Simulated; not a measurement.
# Magnetic state of BaFeO3 from several starts

Aim: find out whether BaFeO3 carries moments, and which collinear order costs least.

Method: PBE with U = 4.5 eV on Fe d; plane-wave spin-polarised DFT, collinear, PAW, self-consistent single point; PAW set soft_1.

### 1. Set-up

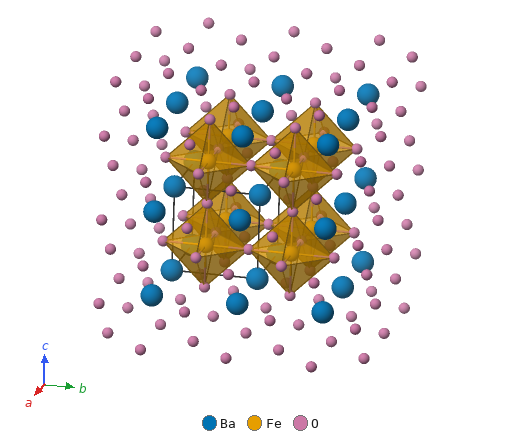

Start, viewed slightly off an axis; barium blue, iron orange, oxygen pink. 2×2×2 cells are drawn. Some periodic images of atoms are drawn too.

### 2. Order 1, typed as ferro +

The density is converged from the given moments; the state reached depends on that start.

All moments start parallel, the simplest order.

Contents of input.yaml:

```yaml
crystal:
  lattice:
    - [3.9515666733, 0.0, 0.0]
    - [0.0, 3.9515666733, 0.0]
    - [0.0, 0.0, 3.9515666733]
  atoms:
    - { symbol: Ba, position: [0.0, 0.0, 0.0] }
    - { symbol: Fe, position: [0.5, 0.5, 0.5], spin: 4.0 }
    - { symbol: O, position: [0.0, 0.5, 0.5] }
    - { symbol: O, position: [0.5, 0.0, 0.5] }
    - { symbol: O, position: [0.5, 0.5, 0.0] }
magnetization:
  spin_polarized: true
kpoints:
  mp_grid: { grid: [6, 6, 6] }
hamiltonian:
  xc: pbe
  hubbard:
    sites: [{ species: Fe, l: d, u_eff: 4.5 }]
    projectors: ortho-atomic
  pseudopotentials: { kind: paw, paw: { folder: soft_1 } }
scf:
  occupations: { method: fermi_dirac, width: 0.05 }
checkpoint:
  write: ground.run
  compress: false
  write_wavefunctions: false
  write_every: 100000
```

Run with:

```sh
dft run input.yaml --threads 4 --pin off --max-ram 8192MiB --backend cpu --events-out ev --progress --plain --runs-dir out
```

Numbers of over 12 decimals in the logs are rounded to 6 here.

The program printed:

```text
Engine: dft, aarch64-unknown-linux-gnu
Pseudopotentials: kind: paw
Pseudopotential: Ba, paw, valence charge 10, recommended cutoff 420 eV (normal), soft_1/Ba.paw
Pseudopotential: Fe, paw, valence charge 16, recommended cutoff 420 eV (normal), soft_1/Fe.paw
Pseudopotential: O, paw, valence charge 6, recommended cutoff 420 eV (normal), soft_1/O.paw
Functional definition: PBE
  parameter kappa = 0.804
  parameter beta = 0.066725
  exchange = pbe_x(kappa = kappa, mu = beta*pi^2/3)
  correlation = pbe_c(beta = beta)
Crystal: 5 atoms, lattice volume = 61.703 Å³
Basis set: ecut = 420 eV, 1213 PW (Γ)
Bands: 29, of which v1, the nominal top of the filled ones, is band 22 counted from 1 (21 counted from 0)
Symmetry: 48 space group operations
Space group: Pm-3m (ITA 221), of the structure as read, at distance tolerance 4.0e-5 Å
Magnetic group: BNS 221.92 (UNI 1594), of the structure as read, at distance tolerance 4.0e-5 Å
k-points: 20 of 216
Non-local potential: Ba, projectors of the file, l = 0: 3, l = 1: 2, l = 2: 2, l = 3: 2
Non-local potential: Fe, projectors of the file, l = 0: 3, l = 1: 2, l = 2: 3, l = 3: 1
Non-local potential: O, projectors of the file, l = 0: 2, l = 1: 2, l = 2: 1
PAW form: soft (Blöchl's): semilocal exchange-correlation on the pseudo side does not see the compensation charge
PAW one-centre angular grid: Ba, 194 points (default); XC on 64 Gauss nodes
PAW one-centre angular grid: Fe, 590 points (default); XC on 64 Gauss nodes
PAW one-centre angular grid: O, 110 points (default); XC on 64 Gauss nodes
Initial density: superposition of atomic densities (chi_scale 0.1, normalization cell, long waves kept (reshape's long-wave potential 0.00 eV rms))
Starting moments: Σ|m| = 4 μB on 1 of 5 sites
Initial wavefunctions: pseudopotential atomic-orbital guess
Functional: x = pbe(κ = 0.804, μ = 0.219515), c = pbe(β = 0.066725)
SCF iter   1: F=—  HF=-12132.257908 eV  |F-HF|=—  |Δ(HF+E_count)|=         —  Δρ=3.62e-2 (↑3.62e-2 ↓3.60e-2)  dr2=3.07e0  dr2_m=1.82e-1  M=4.001 μB ∫|m|=4.310 μB  β_m=1.00  ethr=3.10e-3  ⟨swp⟩=9.9  Hψ=6197  notcnv=0
preconditioner: auto → Resta (q_TF=auto, 2.579 Å⁻¹)  ε∞=5.7  [insulator: Δε(μ)=0.258 eV  Ē_g=13.070 eV  σ=0.050 eV  W_gap=0.51  n_scr=18 (ndim 8)  ℏωp=28.4 eV  f_vac=0.000  D(μ)=0.56/eV (n_scr^D=0)  ε∞_Penn≈5.7]
spin=Collinear: Resta preconditioning applied to the charge; magnetization (m = ρ↑ − ρ↓) channel mixes plain (no charge-response kernel on spin).
SCF iter   2: F=—  HF=-12132.060324 eV  |F-HF|=—  |Δ(HF+E_count)|=   1.98e-1  Δρ=2.07e-2 (↑2.01e-2 ↓2.07e-2)  dr2=1.60e0  dr2_m=4.02e-3  M=4.001 μB ∫|m|=4.377 μB  β_m=1.00  ethr=3.10e-3  ⟨swp⟩=2.9  Hψ=2090  notcnv=0  defer=77
SCF iter   3: F=—  HF=-12131.842709 eV  |F-HF|=—  |Δ(HF+E_count)|=   2.18e-1  Δρ=1.07e-2 (↑9.71e-3 ↓1.07e-2)  dr2=2.00e-1  dr2_m=8.12e-3  M=4.018 μB ∫|m|=4.324 μB  β_m=0.30  ethr=3.10e-3  ⟨swp⟩=3.5  Hψ=2004  notcnv=0  defer=77
SCF iter   4: F=—  HF=-12131.858266 eV  |F-HF|=—  |Δ(HF+E_count)|=   1.56e-2  Δρ=6.78e-3 (↑6.78e-3 ↓5.02e-3)  dr2=8.18e-2  dr2_m=3.58e-3  M=4.021 μB ∫|m|=4.329 μB  β_m=1.00  ethr=4.55e-4  ⟨swp⟩=3.2  Hψ=2299  notcnv=0  defer=75
SCF iter   5: F=—  HF=-12131.878914 eV  |F-HF|=—  |Δ(HF+E_count)|=   2.06e-2  Δρ=3.53e-3 (↑2.62e-3 ↓3.53e-3)  dr2=6.05e-3  dr2_m=3.05e-3  M=4.040 μB ∫|m|=4.310 μB  β_m=0.30  ethr=1.86e-4  ⟨swp⟩=2.7  Hψ=2143  notcnv=0  defer=75
SCF iter   6: F=—  HF=-12131.897660 eV  |F-HF|=—  |Δ(HF+E_count)|=   1.87e-2  Δρ=3.86e-3 (↑1.61e-3 ↓3.86e-3)  dr2=7.64e-3  dr2_m=3.00e-3  M=4.045 μB ∫|m|=4.303 μB  β_m=0.30  ethr=1.38e-5  ⟨swp⟩=1.0  Hψ=1094  notcnv=0  defer=75
SCF iter   7: F=—  HF=-12131.906201 eV  |F-HF|=—  |Δ(HF+E_count)|=   8.54e-3  Δρ=1.94e-3 (↑1.94e-3 ↓1.11e-3)  dr2=4.20e-4  dr2_m=1.22e-3  M=4.042 μB ∫|m|=4.302 μB  β_m=0.30  ethr=1.38e-5  ⟨swp⟩=2.9  Hψ=2050  notcnv=0  defer=75
SCF iter   8: F=—  HF=-12131.910458 eV  |F-HF|=—  |Δ(HF+E_count)|=   4.26e-3  Δρ=1.41e-3 (↑1.40e-3 ↓1.41e-3)  dr2=4.83e-5  dr2_m=1.09e-3  M=4.045 μB ∫|m|=4.298 μB  β_m=0.30  ethr=9.55e-7  ⟨swp⟩=2.2  Hψ=1715  notcnv=0  defer=75
Mixer restart at iter 8: flushing history
spin-set hold released at iteration 8 (site moments contracting): the magnetisation degrees of freedom join the quasi-Newton model from the next iteration; the mixer history was flushed
SCF iter   9: F=—  HF=-12131.912739 eV  |F-HF|=—  |Δ(HF+E_count)|=   2.28e-3  Δρ=1.20e-3 (↑1.20e-3 ↓1.18e-3)  dr2=2.93e-5  dr2_m=7.84e-4  M=4.047 μB ∫|m|=4.296 μB  β_m=0.65  ethr=1.10e-7  ⟨swp⟩=2.0  Hψ=1972  notcnv=0  defer=75
SCF iter  10: F=—  HF=-12131.915486 eV  |F-HF|=—  |Δ(HF+E_count)|=   2.75e-3  Δρ=5.26e-4 (↑3.07e-4 ↓5.26e-4)  dr2=3.56e-5  dr2_m=9.68e-5  M=4.054 μB ∫|m|=4.289 μB  β_m=0.82  ethr=6.66e-8  ⟨swp⟩=2.9  Hψ=2203  notcnv=0  defer=75
SCF iter  11: F=—  HF=-12131.915604 eV  |F-HF|=—  |Δ(HF+E_count)|=   1.18e-4  Δρ=4.19e-4 (↑4.01e-4 ↓4.19e-4)  dr2=3.44e-4  dr2_m=2.07e-6  M=4.055 μB ∫|m|=4.288 μB  β_m=0.64  ethr=6.66e-8  ⟨swp⟩=2.2  Hψ=2118  notcnv=0  defer=75
SCF iter  12: F=—  HF=-12131.915555 eV  |F-HF|=—  |Δ(HF+E_count)|=   4.88e-5  Δρ=1.22e-4 (↑5.71e-5 ↓1.22e-4)  dr2=1.48e-5  dr2_m=1.77e-6  M=4.057 μB ∫|m|=4.287 μB  β_m=0.67  ethr=6.66e-8  ⟨swp⟩=2.0  Hψ=1969  notcnv=0  defer=75
SCF iter  13: F=—  HF=-12131.915554 eV  |F-HF|=—  |Δ(HF+E_count)|=   1.37e-6  Δρ=3.21e-5 (↑2.03e-5 ↓3.21e-5)  dr2=1.38e-6  dr2_m=1.12e-7  M=4.057 μB ∫|m|=4.287 μB  β_m=0.79  ethr=3.36e-8  ⟨swp⟩=1.5  Hψ=1256  notcnv=0  defer=75
SCF iter  14: F=-12131.915553 eV  HF=-12131.915553 eV  |F-HF|=1.71e-8  |Δ(HF+E_count)|=   1.62e-7  Δρ=5.91e-6 (↑4.19e-6 ↓5.91e-6)  dr2=3.22e-8  dr2_m=6.50e-9  M=4.057 μB ∫|m|=4.287 μB  ethr=2.27e-10  ⟨swp⟩=1.9  Hψ=3027  notcnv=0
SCF 1 converged in 14 iterations: F = -12131.915553 eV  dr2 = 3.22e-8
  greatest PAW one-centre occupation: 1.001 electrons in one spin orbital (limit 2), on the Fe atom at site 1 (counted from 0), in its partial waves of l = 0
SCF converged after 14 iterations
Magnetization: 4.0566 μB (24.0283 up, 19.9717 down)
Absolute magnetization: 4.3051 μB (∫|ρ↑−ρ↓|, with the PAW one-centre terms)
Spin contamination: 0.2379 ħ² per cell (⟨S²⟩ above its minimum at these occupations)
Per-site moments (μB) at R_I (Å): [(0.00868687, 1.152599), (3.542622, 0.815011), (0.047495, 0.815011), (0.047495, 0.815011), (0.047495, 0.815011)]
Free energy (F): -12131.915553 eV
Harris-Foulkes:  -12131.915553 eV  (|F-HF|=1.71e-8)
Internal energy: -12131.906812 eV  (E = F + TS)
E sigma→0 (E₀):  -12131.911183 eV
Entropy (-TS):   -0.008741 eV (-1.748 meV/atom)
Fermi energy:    10.671846 eV
--- Per-component energies (eV) ---
  E_band       = -315.206590
  E_kinetic    = 986.664628
  E_local      = -4191.116967  (includes V_loc(G=0)·N_el)
  E_nonlocal   = 535.655295
  E_hartree    = 1695.242529
  E_xc         = -524.097428
  E_vxc        = -544.950895  (∫ρ·V_xc dr)
  E_hubbard    = 2.290862  (on-site DFT+U / exact-exchange correction)
  E_vhub       = -8.747346  (the Hubbard potential's part of the band-sum identity)
  E_paw        = -7058.259763  (= ΣΔE_a)
  E_vpaw       = -483.199207  (= ΣTr[D̂ρ^β])
  E_aug_tail   = 0.000997  (compensation charges beyond the density's cutoff)
  E_ewald      = -3578.286965
  E_smearing   = -0.008741  (= −TS)
  E_closure    = -0.000000  (closes the sum)
  Σ components = -12131.915553   (vs F -12131.915553, Δ=0.00e0)
Occupation matrices written to <dir>
```

Wall time 2.8 s (4 threads of Arm Neoverse V2, shared host); peak memory 0.38 GiB; 7.3 s of CPU time.

In the SCF lines HF is the Harris–Foulkes energy and dr2 the Hartree energy of the density residual, in eV; the loop may stop once dr2 is under the threshold and the program's other checks hold. Hψ counts applications of the Hamiltonian.

Site moment by atom:

```
atom  site moment (μB)
 Ba1              0.01
 Fe2              3.54
  O3              0.05
  O4              0.05
  O5              0.05
```

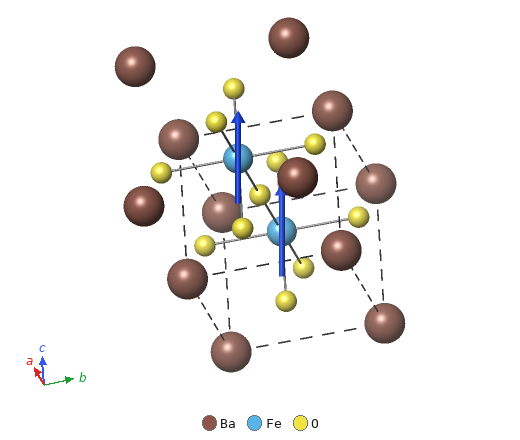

Site moment as arrows, the longest 3.54 μB. Up and down stand for the sign. Arrows give size and sign along the axis of quantisation, drawn up and down the page. 2×1×1 cells are drawn. Some periodic images of atoms are drawn too.

The run ends ferromagnetic, with moments up to 3.54 μB.

### 3. Run 2 (antiferro q=(1/2,1/2,1/2) +−)

Wavevectors q are in fractions of the reciprocal vectors of the first cell as typed.

Opposed moments come next; the k mesh has the same density, so that energies compare.

The shells start from the occupation matrices of the lowest run so far, in the hope that the orders share one orbital state.

This order needs a doubled cell of 10 atoms.

Contents of input.yaml:

```yaml
crystal:
  lattice:
    - [7.9031333466, 0.0, 0.0]
    - [3.9515666733, 3.9515666733, 0.0]
    - [3.9515666733, 0.0, 3.9515666733]
  atoms:
    - { symbol: Ba, position: [0.0, 0.0, 0.0] }
    - { symbol: Ba, position: [0.5, 0.0, 0.0] }
    - { symbol: Fe, position: [0.75, 0.5, 0.5], spin: 4.0 }
    - { symbol: Fe, position: [0.25, 0.5, 0.5], spin: -4.0 }
    - { symbol: O, position: [0.5, 0.5, 0.5] }
    - { symbol: O, position: [0.0, 0.5, 0.5] }
    - { symbol: O, position: [0.0, 0.0, 0.5] }
    - { symbol: O, position: [0.5, 0.0, 0.5] }
    - { symbol: O, position: [0.0, 0.5, 0.0] }
    - { symbol: O, position: [0.5, 0.5, 0.0] }
magnetization:
  spin_polarized: true
kpoints:
  mp_grid: { grid: [3, 6, 6] }
hamiltonian:
  xc: pbe
  hubbard:
    occupation_matrices:
      a1_more:
        matrix:
          - [0.9095, 0.0, 0.0, 0.0, 0.0]
          - [0.0, 0.9976, 0.0, 0.0, 0.0]
          - [0.0, 0.0, 0.9976, 0.0, 0.0]
          - [0.0, 0.0, 0.0, 0.9095, 0.0]
          - [0.0, 0.0, 0.0, 0.0, 0.9976]
      a1_less:
        matrix:
          - [0.2967, 0.0, 0.0, 0.0, 0.0]
          - [0.0, 0.1729, 0.0, 0.0, 0.0]
          - [0.0, 0.0, 0.1729, 0.0, 0.0]
          - [0.0, 0.0, 0.0, 0.2967, 0.0]
          - [0.0, 0.0, 0.0, 0.0, 0.1729]
    sites:
      - { site: 2, l: d, u_eff: 4.5, starting_ns: [{ spin: up, occupation_matrix: a1_more }, { spin: down, occupation_matrix: a1_less }] }
      - { site: 3, l: d, u_eff: 4.5, starting_ns: [{ spin: up, occupation_matrix: a1_less }, { spin: down, occupation_matrix: a1_more }] }
    projectors: ortho-atomic
  pseudopotentials: { kind: paw, paw: { folder: soft_1 } }
scf:
  occupations: { method: fermi_dirac, width: 0.05 }
  lower_state_search: "off"
checkpoint:
  write: ground.run
  compress: false
  write_wavefunctions: false
  write_every: 100000
```

The program printed:

```text
[...]
Crystal: 10 atoms, lattice volume = 123.406 Å³
Basis set: ecut = 420 eV, 2421 PW (Γ)
Bands: 58, of which v1, the nominal top of the filled ones, is band 44 counted from 1 (43 counted from 0)
Symmetry: 48 space group operations
[...]
k-points: 10 of 108
[...]
Starting moments: Σ|m| = 8 μB on 2 of 10 sites
Starting magnetic order: antiferromagnet; a translation exchanges its spin sublattices: spin-degenerate at every k-point
[...]
SCF iter   1: F=—  HF=-24264.123342 eV  |F-HF|=—  |Δ(HF+E_count)|=         —  Δρ=3.45e-2 (↑3.45e-2 ↓3.45e-2)  dr2=5.77e0  dr2_m=1.60e-1  M=0.000 μB ∫|m|=7.674 μB  β_m=1.00  ethr=3.10e-3  ⟨swp⟩=6.5  Hψ=2295  notcnv=0  defer=33
[...]
SCF iter  16: F=-24263.404983 eV  HF=-24263.404983 eV  |F-HF|=9.21e-8  |Δ(HF+E_count)|=   2.48e-7  Δρ=6.94e-6 (↑6.94e-6 ↓6.94e-6)  dr2=9.40e-8  dr2_m=1.57e-8  M=0.000 μB ∫|m|=7.771 μB  ethr=1.14e-10  ⟨swp⟩=1.0  Hψ=1465  notcnv=0
SCF 1 converged in 16 iterations: F = -24263.404983 eV  dr2 = 9.40e-8
[...]
SCF converged after 16 iterations
Magnetization: 0.0000 μB (44.0000 up, 44.0000 down)
Absolute magnetization: 7.7780 μB (∫|ρ↑−ρ↓|, with the PAW one-centre terms)
[...]
Per-site moments (μB) at R_I (Å): [(-4.006214560755927e-16, 1.152599), (3.6910736703865736e-16, 1.152599), (3.472605, 0.815011), (-3.472605, 0.815011), (-1.365000752457317e-16, 0.815011), (1.5260317240776702e-16, 0.815011), (1.6756831303158222e-17, 0.815011), (-1.76418166209088e-17, 0.815011), (-3.607450557224464e-17, 0.815011), (2.813341553403449e-17, 0.815011)]
Free energy (F): -24263.404983 eV
[...]
Internal energy: -24263.374860 eV  (E = F + TS)
E sigma→0 (E₀):  -24263.389922 eV
Entropy (-TS):   -0.030123 eV (-3.012 meV/atom)
Fermi energy:    10.569239 eV
[...]
--- Specified on-site occupations, and those of the state reported ---
  electrons in the specified blocks: 11.8478 specified, 11.9410 found
  site 2 (l=d) ↓: largest change of an orbital's occupation 0.0716; electrons 1.1121 specified, 1.1594 found; spectral distance 0.1153
  site 3 (l=d) ↑: largest change of an orbital's occupation 0.0716; electrons 1.1121 specified, 1.1594 found; spectral distance 0.1153
[...]
Occupation matrices written to <dir>
```

Run time: 2.2 s. Hardware: 4 threads; peak memory 0.58 GiB.

Site moment by atom:

```csv
atom,site moment (μB)
Ba1,0.00
Ba2,0.00
Fe3,3.47
Fe4,-3.47
O5,0.00
O6,0.00
O7,0.00
O8,0.00
O9,0.00
O10,0.00
```

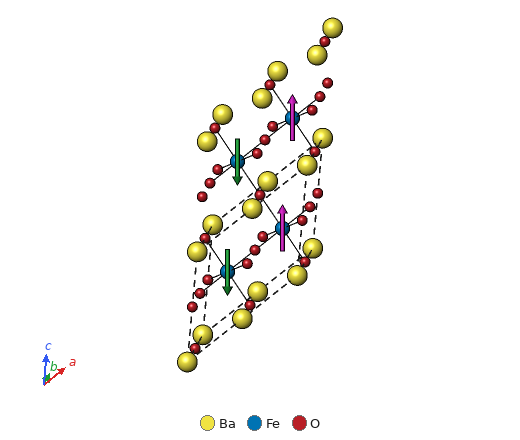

Site moment as arrows, the longest 3.47 μB. Up and down stand for the sign. Arrows give size and sign along the axis of quantisation, drawn up and down the page. The two directions have two colours. 1×1×2 cells are drawn. Some periodic images of atoms are drawn too.

The run ends antiferromagnetic, with moments up to 3.47 μB, 42.6 meV an atom above the first run in free energy.

### 4. Run 3 (antiferro q=(0,1/2,1/2) +−)

The density is converged from the given moments; the state reached depends on that start.

To compare like with like, the orbital state of the lowest run so far is carried over.

This order needs a doubled cell of 10 atoms.

This run holds the same structure in another cell (a 7.903 → 3.952 Å, b 5.588 → 7.903 Å, α 60.0 → 45.0°, β 45.0 → 90.0°, γ 45.0 → 90.0°).

input.yaml, the sections that differ from step 3:

```yaml
crystal:
  lattice:
    - [3.9515666733, 0.0, 0.0]
    - [0.0, 7.9031333466, 0.0]
    - [0.0, 3.9515666733, 3.9515666733]
  atoms:
    - { symbol: Ba, position: [0.0, 0.0, 0.0] }
    - { symbol: Ba, position: [0.0, 0.5, 0.0] }
    - { symbol: Fe, position: [0.5, 0.0, 0.5], spin: 4.0 }
    - { symbol: Fe, position: [0.5, 0.5, 0.5], spin: -4.0 }
    - { symbol: O, position: [0.0, 0.0, 0.5] }
    - { symbol: O, position: [0.0, 0.5, 0.5] }
    - { symbol: O, position: [0.5, 0.75, 0.5] }
    - { symbol: O, position: [0.5, 0.25, 0.5] }
    - { symbol: O, position: [0.5, 0.25, 0.0] }
    - { symbol: O, position: [0.5, 0.75, 0.0] }
kpoints:
  mp_grid: { grid: [6, 3, 6] }
# magnetization, hamiltonian, scf, checkpoint: as in step 3
```

The program printed:

```text
[...]
Crystal: 10 atoms, lattice volume = 123.406 Å³
Basis set: ecut = 420 eV, 2441 PW (Γ)
Bands: 58, of which v1, the nominal top of the filled ones, is band 44 counted from 1 (43 counted from 0)
Symmetry: 16 space group operations
[...]
k-points: 24 of 108
[...]
Starting moments: Σ|m| = 8 μB on 2 of 10 sites
[...]
Free energy (F): -24263.571136 eV
[...]
Internal energy: -24263.532684 eV  (E = F + TS)
E sigma→0 (E₀):  -24263.551910 eV
Entropy (-TS):   -0.038452 eV (-3.845 meV/atom)
Fermi energy:    10.570043 eV
[...]
--- Specified on-site occupations, and those of the state reported ---
  electrons in the specified blocks: 11.8478 specified, 11.9127 found
[...]
Occupation matrices written to <dir>
[key lines of the parts left out:]
SCF converged after 17 iterations
Magnetization: 0.0000 μB (44.0000 up, 44.0000 down)
```

Wall time 5.3 s (4 threads); peak memory 0.71 GiB.

(Part 1 of 2 ends here.)

[Logs and program files are shortened in this print: banners, set-up blocks, solver, clock and traceback lines can be left out without a mark of their own.]

[Logs are printed without paths, hosts, clocks, repeated set-up lines and the standing remarks that a program may print on its own settings, such as how far it seeks lower states.]

[Hosts, paths, dates, database ids (printed as entryN), source tags and the programs' standing remarks are cut or masked in the printed files.]

[Where a cell is said to come from a database of computed structures, the database is the Materials Project.]
